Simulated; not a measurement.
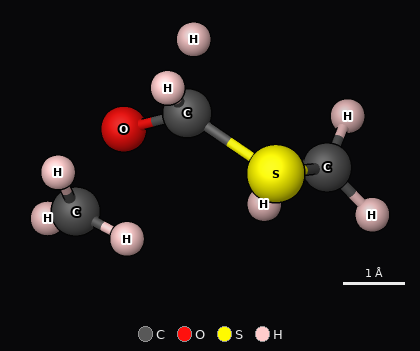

Figure 1. The structure as given in the input (ball-and-stick view, seen at a tilt). Sticks are drawn by distance; a stretched bond gets none, so the picture shows separate pieces. Bond lengths as drawn: C–H 0.87 to 1.20 Å, C–O 1.34 Å and C–S 1.68 to 1.81 Å.

**Run report: C3H8OS (charge +1), single-point calculation**

C3H8OS, charge +1, multiplicity 2, computed with UKS SVWN5/6-31G.

The geometry was changed on purpose from one at this level: PBE0-D4/def2-TZVP. Figures and captions count atoms from 1; the log counts them from 0 in places.

Input:
```yaml
crystal:
  periodic: [false, false, false]
  atoms:
    - {symbol: C, position_ang: [-1.478720, 1.305034, 0.947569]}
    - {symbol: O, position_ang: [0.095868, 1.299080, 0.492242]}
    - {symbol: C, position_ang: [0.676452, 0.116502, 0.750413]}
    - {symbol: S, position_ang: [0.261216, -1.551869, 0.183374]}
    - {symbol: C, position_ang: [0.739182, -1.456532, -1.419434]}
    - {symbol: H, position_ang: [-1.035698, 1.222310, 2.059422]}
    - {symbol: H, position_ang: [-1.616425, 0.226798, 0.893664]}
    - {symbol: H, position_ang: [-1.715136, 2.020577, 0.519068]}
    - {symbol: H, position_ang: [1.891567, 0.821915, 0.250004]}
    - {symbol: H, position_ang: [0.908040, 0.093402, 1.658400]}
    - {symbol: H, position_ang: [0.304616, -2.104385, -2.236599]}
    - {symbol: H, position_ang: [-0.145678, -0.281229, -1.925908]}
    - {symbol: H, position_ang: [1.689855, -1.084369, -2.047229]}
basis:
  gaussian: {orbitals: 6-31G}
total_charge: 1
magnetization: {spin_polarized: true, initial_magnetization: 1}
hamiltonian: {xc: {name: SVWN5}}
output: {forces: true}
```

Hardware: 4 threads of Arm Neoverse V1, 23 GiB of memory available, shared host.

Launch command:
```bash
dft run in.yaml --threads 4 --pin off --events-out ev --progress --plain --max-ram 10444MiB
```

What the program printed:
```
Functional definition: SVWN5
  name "SVWN5"
  cite "Dirac, Proc. Camb. Phil. Soc. 26, 376 (1930) doi:10.1017/S0305004100016108"
  cite "Slater, Phys. Rev. 81, 385 (1951) doi:10.1103/PhysRev.81.385"
  cite "Vosko, Wilk & Nusair, Can. J. Phys. 58, 1200 (1980) doi:10.1139/p80-159"
  exchange = slater_x
  correlation = vwn5_c
852 factors; integrals over basis functions are off by at most 2.4e-4 eV
mean field evaluation 1: about -16001.3800 eV, gradient 6.3e1 eV
mean field evaluation 2: about -15875.2429 eV, gradient 1.4e2 eV
mean field evaluation 4: about -16020.8652 eV, gradient 7.9e0 eV
mean field evaluation 8: about -16020.8653 eV, gradient 7.9e0 eV
mean field evaluation 16: about -16021.3583 eV, gradient 1.1e-2 eV
mean field evaluation 32: about -16021.3823 eV, gradient 7.3e-3 eV
mean field -16021.38234416 eV, -588.7749414650 hartree, gradient 7.0e-6 eV, S^2 0.751753; 8 other end points of the search recorded, 0 dependent functions left out
the calculation of the forces begins
reference -16021.38236916 eV, -588.7749423837 hartree; 25, 24 occupied and 40, 41 virtual orbitals, 852 factors
Total energy: -16021.38236916 eV, -588.7749423837 hartree
Atom 0 at    -1.478720     1.305034     0.947569 Å, force    10.270527   -13.948856    10.370098 eV/Å
Atom 1 at     0.095868     1.299080     0.492242 Å, force    -4.575198     1.490819    -1.789589 eV/Å
Atom 2 at     0.676452     0.116502     0.750413 Å, force     4.812593     3.051300    -8.344114 eV/Å
Atom 3 at     0.261216    -1.551869     0.183374 Å, force    -0.667353    -0.818770     2.024353 eV/Å
Atom 4 at     0.739182    -1.456532    -1.419434 Å, force    -1.050248     3.638885    -7.744907 eV/Å
Atom 5 at    -1.035698     1.222310     2.059422 Å, force    -2.232027     1.624318    -1.133449 eV/Å
Atom 6 at    -1.616425     0.226798     0.893664 Å, force    -1.833850    -0.346096    -1.261367 eV/Å
Atom 7 at    -1.715136     2.020577     0.519068 Å, force    -5.781526    12.880477    -7.287155 eV/Å
Atom 8 at     1.891567     0.821915     0.250004 Å, force    -2.157803    -3.266083     1.071646 eV/Å
Atom 9 at     0.908040     0.093402     1.658400 Å, force     2.047455    -1.218752     9.037732 eV/Å
Atom 10 at     0.304616    -2.104385    -2.236599 Å, force     0.119459    -0.809077     1.518467 eV/Å
Atom 11 at    -0.145678    -0.281229    -1.925908 Å, force     2.089933    -2.045377     1.154983 eV/Å
Atom 12 at     1.689855    -1.084369    -2.047229 Å, force    -1.041963    -0.232787     2.383301 eV/Å
Dipole moment:    -0.004892    -0.121685    -0.290374 e Å
```

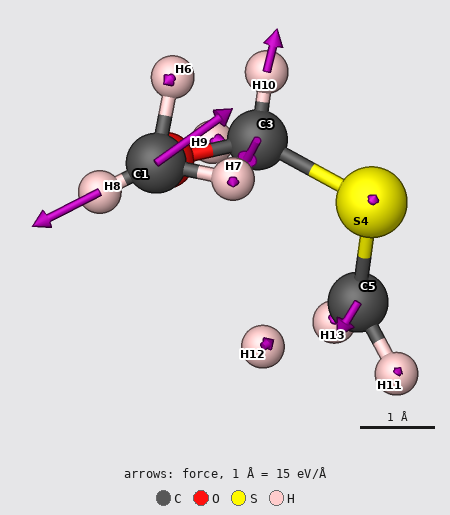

Figure 2. Forces on the atoms as pink arrows (ball-and-stick view, seen at a tilt; atoms are numbered from 1 in the order of the input). The largest act on C1 (20.19 eV/Å); H8 (15.89 eV/Å); C3 (10.10 eV/Å); H10 (9.35 eV/Å), among others. The geometry is not a stationary point of this energy.

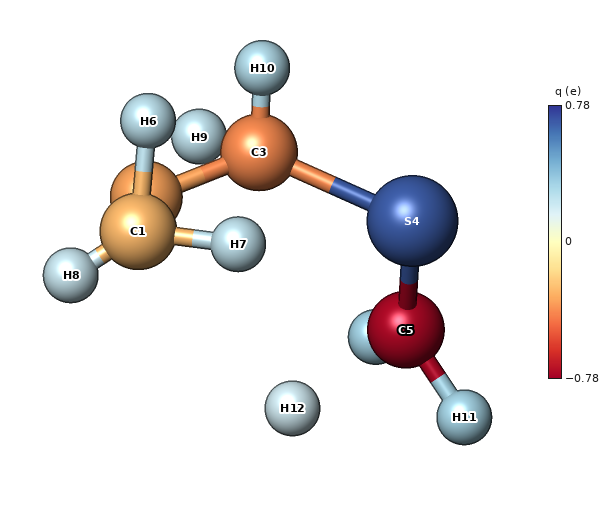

Figure 3. Mulliken charges, as the colour of each atom (ball-and-stick view, seen at a tilt; atoms are numbered from 1 in the order of the input; Mulliken charges depend strongly on the basis). By element: C −0.75 to −0.27, O −0.33, S +0.68 and H +0.19 to +0.33 e.

Summary:

```tsv
quantity	value
outcome	converged
total energy	−16021.3824 eV
⟨S²⟩	0.752
SCF solution under orbital rotations	stable
largest force (length of the vector)	20.189 eV/Å
wall time	2.2 s (CPU time 7.8 s)
peak memory	0.13 GiB
```
